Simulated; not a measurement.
**Charge state +1 of H_i (bond centre, by O) in RbIO3 (R3m)**

Wanted: the geometry of H_i (bond centre, by O) at charge +1 in RbIO3 (R3m), and the states that it brings. We take a cell of 60 host atoms with 1 H put in.

Calculated with an electronic-structure code; plane-wave PAW DFT, PBEsol; relaxation and single points of a defect supercell at fixed charge in a uniform background.

## (1) The starting structure

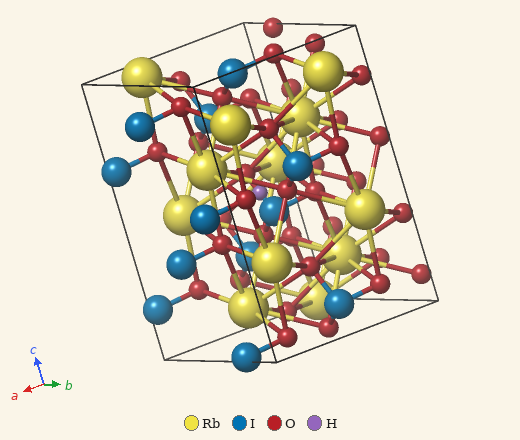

The starting structure, seen slightly off an axis (rubidium yellow, iodine blue, oxygen red, hydrogen purple). Bonds to atoms that aren't drawn are left out.

The cell holds 61 atoms: 12 Rb, 12 I, 36 O and 1 H. Cell: a = 10.058 Å, b = 10.058 Å, c = 12.619 Å, α = 71.7°, β = 71.7°, γ = 65.8°. It derives from RbIO3 (space group R3m). Nearest the centre at fractional (0.509, 0.437, 0.318): H61 at 0.00 Å, I11 at 0.91 Å, O23 at 0.93 Å, O14 at 2.17 Å, O29 at 2.17 Å, O30 at 2.81 Å, O17 at 2.81 Å, Rb5 at 3.39 Å. The cell carries charge +1.

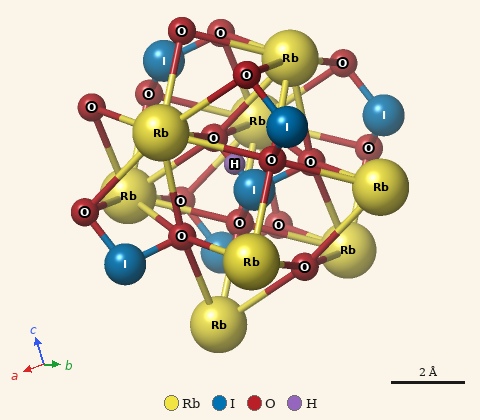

The atoms within 5 Å of the centre.

The host's dielectric constants go in as inputs: (4.11, 4.11, 3.51) for the electrons alone, (9.15, 9.15, 7.48) with the ions, from a response run on this crystal (DFPT, PBEsol) at that run's own cell.

The cell's shortest repeat is 10.1 Å.

## (2) Relaxation, PBEsol

Each atom starts 0.05 Å or so off its site in a random direction. Forces are taken at one point at (¼, ¼, ¼). The cell holds 1 electron fewer than the neutral one, with a uniform background that keeps it neutral on the whole.

The input, qp1.relax/input.yaml:

```yaml
crystal:
  lattice:
    - [-3.1548727, 5.46439986, 7.83265126]
    - [6.3097454, 5.0e-08, 7.8326513]
    - [6.3097454, 10.92879962, -7.0e-08]
  atoms:
    - { symbol: Rb, position: [0.2571769, 0.2571769, 0.37141155] }
    - { symbol: Rb, position: [0.2571769, 0.59051023, 0.03807822] }
    - { symbol: Rb, position: [0.2571769, 0.92384356, 0.20474488] }
    - { symbol: Rb, position: [0.7571769, 0.09051023, 0.28807822] }
    - { symbol: Rb, position: [0.7571769, 0.42384356, 0.45474488] }
    - { symbol: Rb, position: [0.7571769, 0.7571769, 0.12141155] }
    - { symbol: I, position: [0.00137521, 0.00137521, 0.49931239] }
    - { symbol: I, position: [0.00137521, 0.33470854, 0.16597906] }
    - { symbol: I, position: [0.00137521, 0.66804188, 0.33264573] }
    - { symbol: I, position: [0.50137521, 0.16804188, 0.08264573] }
    - { symbol: I, position: [0.50137521, 0.50137521, 0.24931239] }
    - { symbol: I, position: [0.50137521, 0.83470854, 0.41597906] }
    - { symbol: O, position: [0.29807874, 0.26011985, 0.11045035] }
    - { symbol: O, position: [0.29807874, 0.59345319, 0.27711702] }
    - { symbol: O, position: [0.29807874, 0.92678652, 0.44378368] }
    - { symbol: O, position: [0.79807874, 0.09345319, 0.02711702] }
    - { symbol: O, position: [0.79807874, 0.42678652, 0.19378368] }
    - { symbol: O, position: [0.79807874, 0.76011985, 0.36045035] }
    - { symbol: O, position: [0.01960958, 0.20525569, 0.3045491] }
    - { symbol: O, position: [0.01960958, 0.53858902, 0.47121577] }
    - { symbol: O, position: [0.01960958, 0.87192235, 0.13788244] }
    - { symbol: O, position: [0.51960958, 0.03858902, 0.22121577] }
    - { symbol: O, position: [0.51960958, 0.37192235, 0.38788244] }
    - { symbol: O, position: [0.51960958, 0.70525569, 0.0545491] }
    - { symbol: O, position: [0.01960958, 0.20525569, 0.08301827] }
    - { symbol: O, position: [0.01960958, 0.53858902, 0.24968493] }
    - { symbol: O, position: [0.01960958, 0.87192235, 0.4163516] }
    - { symbol: O, position: [0.51960958, 0.03858902, -0.00031507] }
    - { symbol: O, position: [0.51960958, 0.37192235, 0.1663516] }
    - { symbol: O, position: [0.51960958, 0.70525569, 0.33301827] }
    - { symbol: Rb, position: [0.2571769, 0.2571769, 0.87141155] }
    - { symbol: Rb, position: [0.2571769, 0.59051023, 0.53807822] }
    - { symbol: Rb, position: [0.2571769, 0.92384356, 0.70474488] }
    - { symbol: Rb, position: [0.7571769, 0.09051023, 0.78807822] }
    - { symbol: Rb, position: [0.7571769, 0.42384356, 0.95474488] }
    - { symbol: Rb, position: [0.7571769, 0.7571769, 0.62141155] }
    - { symbol: I, position: [0.00137521, 0.00137521, 0.99931239] }
    - { symbol: I, position: [0.00137521, 0.33470854, 0.66597906] }
    - { symbol: I, position: [0.00137521, 0.66804188, 0.83264573] }
    - { symbol: I, position: [0.50137521, 0.16804188, 0.58264573] }
    - { symbol: I, position: [0.50137521, 0.50137521, 0.74931239] }
    - { symbol: I, position: [0.50137521, 0.83470854, 0.91597906] }
    - { symbol: O, position: [0.29807874, 0.26011985, 0.61045035] }
    - { symbol: O, position: [0.29807874, 0.59345319, 0.77711702] }
    - { symbol: O, position: [0.29807874, 0.92678652, 0.94378368] }
    - { symbol: O, position: [0.79807874, 0.09345319, 0.52711702] }
    - { symbol: O, position: [0.79807874, 0.42678652, 0.69378368] }
    - { symbol: O, position: [0.79807874, 0.76011985, 0.86045035] }
    - { symbol: O, position: [0.01960958, 0.20525569, 0.8045491] }
    - { symbol: O, position: [0.01960958, 0.53858902, 0.97121577] }
    - { symbol: O, position: [0.01960958, 0.87192235, 0.63788244] }
    - { symbol: O, position: [0.51960958, 0.03858902, 0.72121577] }
    - { symbol: O, position: [0.51960958, 0.37192235, 0.88788244] }
    - { symbol: O, position: [0.51960958, 0.70525569, 0.5545491] }
    - { symbol: O, position: [0.01960958, 0.20525569, 0.58301827] }
    - { symbol: O, position: [0.01960958, 0.53858902, 0.74968493] }
    - { symbol: O, position: [0.01960958, 0.87192235, 0.9163516] }
    - { symbol: O, position: [0.51960958, 0.03858902, 0.49968493] }
    - { symbol: O, position: [0.51960958, 0.37192235, 0.6663516] }
    - { symbol: O, position: [0.51960958, 0.70525569, 0.83301827] }
    - { symbol: H, position: [0.509396, 0.436964, 0.317734] }
  host:
    repeats: [1, 1, 2]
    atoms:
      - { symbol: Rb, position: [0.2571769, 0.2571769, 0.7428231] }
      - { symbol: Rb, position: [0.2571769, 0.59051023, 0.07615644] }
      # ... 28 more atoms of the perfect host
total_charge: 1
basis:
  ecutwfc: 420
  xc_grid: 2
hamiltonian:
  xc: pbesol
kpoints:
  mp_grid: { grid: [1, 1, 1], shift: [0.25, 0.25, 0.25] }
scf:
  occupations: { method: fixed }
  max_iter: 80
output:
  forces: true
  charged_corrections:
    epsilon: [4.11, 4.11, 3.51]
    static_epsilon: [9.15, 9.15, 7.48]
    defect_position: [0.509396, 0.436964, 0.317734]
relax:
  f_tol: 0.02
  max_steps: 80
  random_displacement: { amplitude: 0.05, seed: 8830 }
checkpoint:
  write: "../qp1.relax.run"
  compress: false
  write_wavefunctions: true
  write_every: 100000
```

Started as:

```
> dft run input.yaml --threads 4 --pin off --max-ram 7536MiB --backend cpu --events-out ev --progress --plain --runs-dir out
```

Numbers of over 12 decimals in the logs are rounded to 6 here.

The program printed:

```text
[... repeated set-up lines and file paths are left out, and long positions are rounded to six places ...]
Engine: dft, aarch64-unknown-linux-gnu
Pseudopotentials: kind: paw
Pseudopotential: Rb, paw, valence charge 9, recommended cutoff 420 eV (normal), Rb.paw
Pseudopotential: I, paw, valence charge 17, recommended cutoff 420 eV (normal), I.paw
Pseudopotential: O, paw, valence charge 6, recommended cutoff 420 eV (normal), O.paw
Pseudopotential: H, paw, valence charge 1, recommended cutoff 420 eV (normal), H.paw
Functional definition: PBEsol
  exchange = pbesol_x
  correlation = pbesol_c
Crystal: 61 atoms, lattice volume = 1080.247 Å³
Basis set: ecut = 420 eV, 21113 PW (Γ), exchange–correlation on 144×144×180 points (8 copies of the dense FFT grid, shifted against one another)
Bands: 325, of which v1, the nominal top of the filled ones, is band 264 counted from 1 (263 counted from 0)
Symmetry: 1 space group operations
k-points: 1
Non-local potential: Rb, projectors of the file, l = 0: 3, l = 1: 2, l = 2: 2
Non-local potential: I, projectors of the file, l = 0: 2, l = 1: 2, l = 2: 2, l = 3: 2
Non-local potential: O, projectors of the file, l = 0: 2, l = 1: 2, l = 2: 1
Non-local potential: H, projectors of the file, l = 0: 2, l = 1: 1
PAW form: soft (Blöchl's): semilocal exchange-correlation on the pseudo side does not see the compensation charge
PAW frozen core: Rb, regenerated for the run's functional, and the local potential with it (the file was generated under x = pbe(κ = 0.804, μ = 0.219515), c = pbe(β = 0.066725))
PAW frozen core: I, regenerated for the run's functional, and the local potential with it (the file was generated under x = pbe(κ = 0.804, μ = 0.219515), c = pbe(β = 0.066725))
PAW frozen core: O, regenerated for the run's functional, and the local potential with it (the file was generated under x = pbe(κ = 0.804, μ = 0.219515), c = pbe(β = 0.066725))
PAW one-centre angular grid: Rb, 110 points (default); XC on 64 Gauss nodes
PAW one-centre angular grid: I, 590 points (default); XC on 64 Gauss nodes
PAW one-centre angular grid: O, 110 points (default); XC on 64 Gauss nodes
PAW one-centre angular grid: H, 110 points (default); XC on 64 Gauss nodes
Initial density: superposition of atomic densities (neutral atoms scaled as one to the charged cell's electrons: chi_scale 0, normalization atom), corrected by the library's trained network
Initial wavefunctions: pseudopotential atomic-orbital guess
Functional: x = pbesol(κ = 0.804, μ = 0.123457), c = pbesol(β = 0.046)
SCF iter   1: F=—  HF=-147962.085840 eV  |F-HF|=—  |Δ(HF+E_count)|=         —  Δρ=7.01e-2  dr2=7.75e1  ethr=1.77e-3  ⟨swp⟩=6.0  Hψ=1323  notcnv=0  defer=58
preconditioner: auto → Resta (q_TF=auto, 2.421 Å⁻¹)  ε∞=3.8  [insulator: Δε(μ)=0.438 eV  Ē_g=13.193 eV  n_scr=254 (ndim 8)  ℏωp=22.0 eV  f_vac=0.057  ε∞_Penn≈3.8]
SCF iter   2: F=—  HF=-147946.382121 eV  |F-HF|=—  |Δ(HF+E_count)|=    1.57e1  Δρ=3.96e-2  dr2=1.37e1  ethr=1.77e-3  ⟨swp⟩=5.0  Hψ=1158  notcnv=0  defer=59
SCF iter   3: F=—  HF=-147943.345167 eV  |F-HF|=—  |Δ(HF+E_count)|=    3.04e0  Δρ=1.47e-2  dr2=3.59e0  ethr=1.77e-3  ⟨swp⟩=4.0  Hψ=624  notcnv=0  defer=59
SCF iter   4: F=—  HF=-147942.546272 eV  |F-HF|=—  |Δ(HF+E_count)|=   7.99e-1  Δρ=4.82e-3  dr2=3.26e-1  ethr=6.79e-4  ⟨swp⟩=4.0  Hψ=626  notcnv=0  defer=59
SCF iter   5: F=—  HF=-147942.512574 eV  |F-HF|=—  |Δ(HF+E_count)|=   3.37e-2  Δρ=3.22e-3  dr2=1.14e-1  ethr=6.17e-5  ⟨swp⟩=6.0  Hψ=540  notcnv=0  defer=59
SCF iter   6: F=—  HF=-147942.496561 eV  |F-HF|=—  |Δ(HF+E_count)|=   1.60e-2  Δρ=1.14e-3  dr2=1.62e-2  ethr=2.16e-5  ⟨swp⟩=4.0  Hψ=562  notcnv=0  defer=59
SCF iter   7: F=—  HF=-147942.497140 eV  |F-HF|=—  |Δ(HF+E_count)|=   5.79e-4  Δρ=7.34e-4  dr2=6.10e-3  ethr=3.07e-6  ⟨swp⟩=4.0  Hψ=537  notcnv=0  defer=59
SCF iter   8: F=—  HF=-147942.496190 eV  |F-HF|=—  |Δ(HF+E_count)|=   9.50e-4  Δρ=2.25e-4  dr2=6.05e-4  ethr=1.16e-6  ⟨swp⟩=3.0  Hψ=532  notcnv=0  defer=59
SCF iter   9: F=—  HF=-147942.496356 eV  |F-HF|=—  |Δ(HF+E_count)|=   1.66e-4  Δρ=1.17e-4  dr2=1.37e-4  ethr=1.15e-7  ⟨swp⟩=2.0  Hψ=532  notcnv=0  defer=59
SCF iter  10: F=—  HF=-147942.496382 eV  |F-HF|=—  |Δ(HF+E_count)|=   2.56e-5  Δρ=5.98e-5  dr2=3.87e-5  ethr=2.59e-8  ⟨swp⟩=2.0  Hψ=474  notcnv=0  defer=59
SCF iter  11: F=-147942.496389 eV  HF=-147942.496388 eV  |F-HF|=9.14e-7  |Δ(HF+E_count)|=   5.86e-6  Δρ=1.93e-5  dr2=4.02e-6  ethr=1.89e-9  ⟨swp⟩=3.0  Hψ=1237  notcnv=0
SCF 1 converged in 11 iterations: F = -147942.496389 eV  dr2 = 4.02e-6
  greatest PAW one-centre occupation: 1.000 electrons in one spin orbital (limit 2), on the I atom at site 10 (counted from 0), in its partial waves of l = 2
relax step   1: F+E_penalty+E_count = -147942.49638851 eV  Δ(F+E_penalty+E_count) = +0.000e0 eV  max|allowed force component| = 9.260e1 eV/Å  Δτ_max = 0.0000 Å  (11 SCF iters, dr2 threshold 1.00e-5 eV, accepted)
[...]
relax step   2: F+E_penalty+E_count = -147962.46094593 eV  Δ(F+E_penalty+E_count) = -1.996e1 eV  max|allowed force component| = 2.245e1 eV/Å  Δτ_max = 0.1950 Å  (8 SCF iters, dr2 threshold 1.00e-4 eV, accepted)
[...]
relax step  14: F+E_penalty+E_count = -147972.70841225 eV  Δ(F+E_penalty+E_count) = -2.594e-2 eV  max|allowed force component| = 2.591e-1 eV/Å  Δτ_max = 0.0910 Å  (6 SCF iters, dr2 threshold 4.60e-5 eV, accepted)
relax step  15: F+E_penalty+E_count = -147972.72503906 eV  Δ(F+E_penalty+E_count) = -1.663e-2 eV  max|allowed force component| = 2.875e-1 eV/Å  Δτ_max = 0.1007 Å  (6 SCF iters, dr2 threshold 1.87e-5 eV, accepted)
relax step  16: F+E_penalty+E_count = -147972.73315930 eV  Δ(F+E_penalty+E_count) = -8.120e-3 eV  max|allowed force component| = 1.108e-1 eV/Å  Δτ_max = 0.0308 Å  (6 SCF iters, dr2 threshold 3.13e-5 eV, accepted)
relax step  17: F+E_penalty+E_count = -147972.72138475 eV  Δ(F+E_penalty+E_count) = +1.177e-2 eV  max|allowed force component| = 1.579e-1 eV/Å  Δτ_max = 0.1945 Å  (9 SCF iters, dr2 threshold 1.82e-6 eV, rejected (line search))
relax step  18: F+E_penalty+E_count = -147972.74243730 eV  Δ(F+E_penalty+E_count) = -9.278e-3 eV  max|allowed force component| = 7.197e-2 eV/Å  Δτ_max = 0.0961 Å  (10 SCF iters, accepted)
relax step  19: F+E_penalty+E_count = -147972.74413329 eV  Δ(F+E_penalty+E_count) = -1.696e-3 eV  max|allowed force component| = 6.791e-2 eV/Å  Δτ_max = 0.0586 Å  (7 SCF iters, dr2 threshold 7.69e-7 eV, accepted)
relax step  20: F+E_penalty+E_count = -147972.74562689 eV  Δ(F+E_penalty+E_count) = -1.494e-3 eV  max|allowed force component| = 7.265e-2 eV/Å  Δτ_max = 0.0408 Å  (7 SCF iters, dr2 threshold 1.95e-6 eV, accepted)
relax step  21: F+E_penalty+E_count = -147972.74667401 eV  Δ(F+E_penalty+E_count) = -1.047e-3 eV  max|allowed force component| = 4.381e-2 eV/Å  Δτ_max = 0.0197 Å  (6 SCF iters, dr2 threshold 4.70e-6 eV, accepted)
relax step  22: F+E_penalty+E_count = -147972.74706761 eV  Δ(F+E_penalty+E_count) = -3.936e-4 eV  max|allowed force component| = 2.054e-2 eV/Å  Δτ_max = 0.0099 Å  (6 SCF iters, dr2 threshold 6.98e-7 eV, accepted)
[...]
relax step  23: F+E_penalty+E_count = -147972.74718211 eV  Δ(F+E_penalty+E_count) = -1.145e-4 eV  max|allowed force component| = 1.399e-2 eV/Å  Δτ_max = 0.0055 Å  (6 SCF iters, accepted)
NSCF: frozen V_eff on 1 k-points
the band table was solved once a step of the walk had ended and its energy, with any forces and stress, was formed, with the checks that follow a solve (1526 applications of the Hamiltonian). They found nothing against the state; [...]
SCF converged after 6 iterations
Free energy (F): -147972.747182 eV
Harris-Foulkes:  -147972.747182 eV  (|F-HF|=1.28e-8)
Internal energy: -147972.747182 eV  (E = F + TS)
E sigma→0 (E₀):  -147972.747182 eV
Fermi energy:    5.443420 eV
--- Per-component energies (eV) ---
  E_band       = -5949.005666
  E_kinetic    = 10893.479879
  E_local      = -46445.926866  (includes V_loc(G=0)·N_el)
  E_nonlocal   = 2757.930518
  E_hartree    = 20046.787263
  E_xc         = -5708.253563
  E_vxc        = -6552.237298  (∫ρ·V_xc dr)
  E_paw        = -93125.157557  (= ΣΔE_a)
  E_vpaw       = -6695.912559  (= ΣTr[D̂ρ^β])
  E_aug_tail   = 0.087642  (compensation charges beyond the density's cutoff)
  E_ewald      = -36399.394617
  E_core_change = 7.700118  (= ΣΔE_core)
  E_smearing   = -0.000000  (= −TS)
  E_closure    = -0.000000  (closes the sum)
  E_deformation_potential = 13.751488  (in the stress; not in F)
  Σ components = -147972.747182   (vs F -147972.747182, Δ=0.00e0)
--- Forces (eV/Å), atoms counted from 1 ---
  atom   1  Rb    -0.00055679    -0.00130016     0.00009014
  atom   2  Rb     0.00104293    -0.00038020    -0.00134325
  [... 1 atom left out ...]
  atom   4  Rb    -0.00115942     0.00082984     0.00046617
  atom   5  Rb    -0.00094055     0.00027006     0.00137417
  [... 5 atoms left out ...]
  atom  11  I     -0.00448838     0.00551946    -0.00031481
  [... 2 atoms left out ...]
  atom  14  O      0.00233744     0.00055854    -0.00056128
  [... 2 atoms left out ...]
  atom  17  O     -0.00161849     0.00011586     0.00029372
  [... 5 atoms left out ...]
  atom  23  O      0.01399228    -0.00820991    -0.01162292
  [... 5 atoms left out ...]
  atom  29  O     -0.00092506     0.00087174    -0.00066222
  atom  30  O     -0.00023055     0.00009938    -0.00177078
  [... 1 atom left out ...]
  atom  32  Rb     0.00164930    -0.00030254    -0.00060609
  [... 28 atoms left out ...]
  atom  61  H     -0.01189127     0.01361941     0.00663895
  max |Σ_I F_I| component: 4.85e-5 eV/Å
--- Charged-cell corrections in eV (Makov–Payne, q = +1.000 e, ε = [9.150, 9.150, 7.480]) ---
  F (periodic)     = -147972.747182  (uncorrected; the corrections below are reported, never added to it)
  E_corr1          = +0.232761  (monopole, q²α_M/2ε̄L, of the cell on which ε is isotropic)
  F Makov-Payne    = -147972.514422  (F + E_corr1; no measured alignment; for a localised charge, not one spread in a band: unchecked)
  no potential alignment in this run, which stands beside a crystal: run the host's input off dft write-host-input, and read the two finished runs by dft place-levels (neither reads a slab, a wire or a sheet, whose cell leaves a vacuum)
--- Band table (eV) ---
  k-point 0: bands = ["-41.7047", "-41.6708", "-41.5893", "-41.5628", [... 317 left out ...] "14.4027", "14.4291", "14.4962", "14.5226"]
--- Relaxed structure (23 steps of the walk, 21 accepted, 0 SCFs on fresh bases) ---
  F+E_penalty+E_count = -147972.74718211 eV   max|allowed force component| = 1.399e-2 eV/Å
  atoms:
    - { symbol: Rb, position: [0.249043, 0.257272, 0.360877] }
    - { symbol: Rb, position: [0.259445, 0.595955, 0.027327] }
    [... 1 atom left out ...]
    - { symbol: Rb, position: [0.762314, 0.091842, 0.279732] }
    - { symbol: Rb, position: [0.760476, 0.431983, 0.448266] }
    [... 5 atoms left out ...]
    - { symbol: I, position: [0.510228, 0.520684, 0.224156] }
    [... 2 atoms left out ...]
    - { symbol: O, position: [0.317367, 0.548578, 0.307674] }
    [... 2 atoms left out ...]
    - { symbol: O, position: [0.797933, 0.438791, 0.186244] }
    [... 5 atoms left out ...]
    - { symbol: O, position: [0.525434, 0.316550, 0.434997] }
    [... 5 atoms left out ...]
    - { symbol: O, position: [0.532405, 0.373026, 0.158057] }
    - { symbol: O, position: [0.521976, 0.708381, 0.326368] }
    [... 1 atom left out ...]
    - { symbol: Rb, position: [0.244584, 0.611846, 0.542055] }
    [... 28 atoms left out ...]
    - { symbol: H, position: [0.421679, 0.378149, 0.426087] }
```

Run time: 5 min. Hardware: 4 threads of Arm Neoverse V2, shared host; peak memory 2.2 GiB.

Relaxation path (22 of 23):

```csv
step,energy less that of the first step (eV),largest force component (eV/Å)
1,0.0000,92.5988
2,-19.9646,22.4474
3,-25.2498,10.1244
4,-27.7818,3.0883
5,-28.6590,2.4752
6,-29.0266,2.6463
7,-29.3304,2.8015
8,-29.6282,2.4475
9,-29.8894,1.5452
10,-29.9666,1.5637
11,-30.0845,0.7972
13,-30.1861,0.4209
14,-30.2120,0.2591
15,-30.2287,0.2875
16,-30.2368,0.1108
17,-30.2250,0.1579
18,-30.2460,0.0720
19,-30.2477,0.0679
20,-30.2492,0.0726
21,-30.2503,0.0438
22,-30.2507,0.0205
23,-30.2508,0.0140
```

Relaxation steps 12, 17 were tried and not accepted.

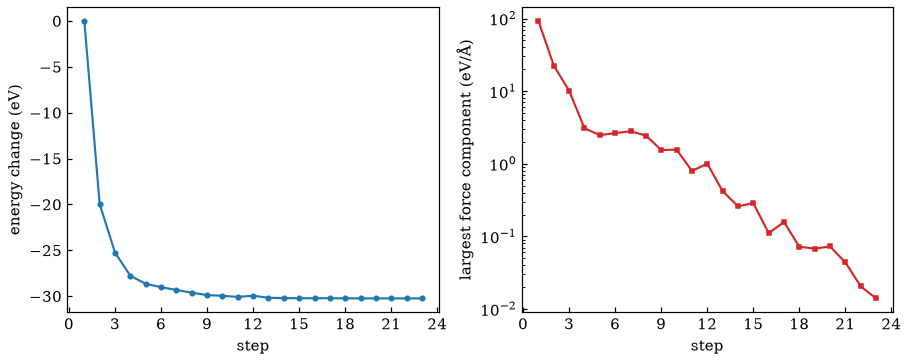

Energy and largest force along the relaxation.

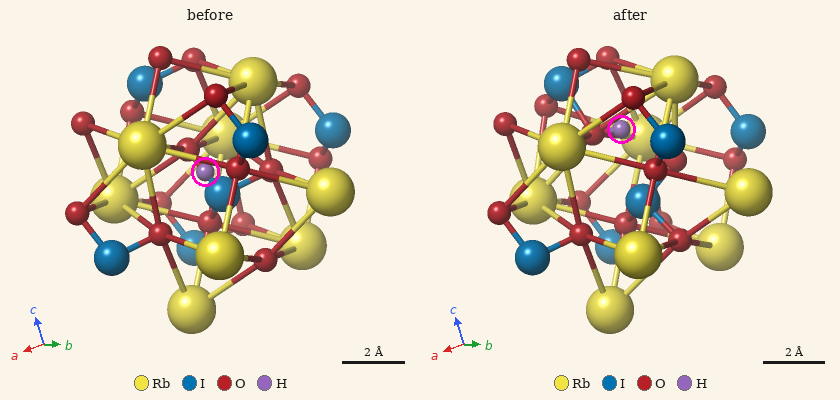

Before and after: the atoms that start within 5 Å of the centre. H61, which moves most, is ringed if it is among them.

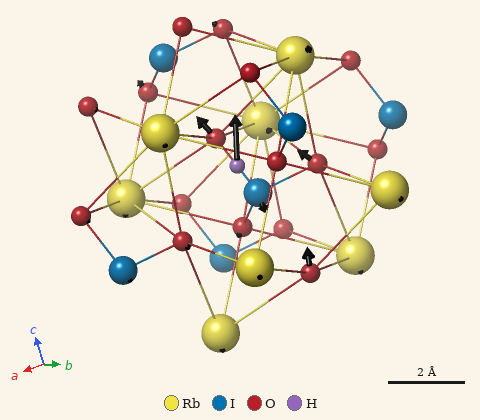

Displacements in the relaxation from the typed sites near the centre, scaled, the mean shift taken out; the longest in the cell stands for 1.47 Å.

The atoms that moved most (Å, from the sites as typed, ahead of the random displacement, the mean shift of all atoms taken out):

```csv
atom,dx,dy,dz,length
H61,0.584,0.707,-1.146,1.467
O23,-0.075,0.548,-0.386,0.675
O24,0.211,0.324,-0.472,0.610
O52,-0.010,0.484,-0.202,0.524
O14,-0.156,0.441,-0.198,0.508
I11,-0.070,-0.225,0.223,0.324
I42,0.008,-0.237,0.188,0.302
O58,-0.001,0.229,-0.081,0.243
```

The largest force component ends at 0.0140 eV/Å, within the tolerance of 0.02 eV/Å. The energy fell by 30.25 eV, counted from the randomly displaced start.

Neighbours of H61 at the end:

```csv
atom,distance (Å)
O23,0.993
O14,2.043
I40,2.491
O43,2.534
I11,2.583
Rb32,2.816
Rb1,2.902
O58,3.209
O29,3.222
```

Among the bonds that opened: O23–I11 1.83 to 2.81 Å; O24–I42 1.83 to 2.67 Å.

Among the atoms that came to bonding distance: O24–I11 1.83 Å (from 2.67); I40–O23 2.02 Å (from 2.67).

[end of part 1 of 2]

[Logs are printed without paths, hosts, clocks, repeated set-up lines and the standing remarks that a program may print on its own settings, such as how far it seeks lower states.]

[Hosts, paths, dates, database ids (printed as entryN), source tags and the programs' standing remarks are cut or masked in the printed files.]

[A defect's name tells the site on which it was built; relaxed atoms can leave that site.]

[For some hosts the program warned that the k-mesh of the response run may be too coarse for force constants and the static dielectric constant; such warnings are not shown here.]
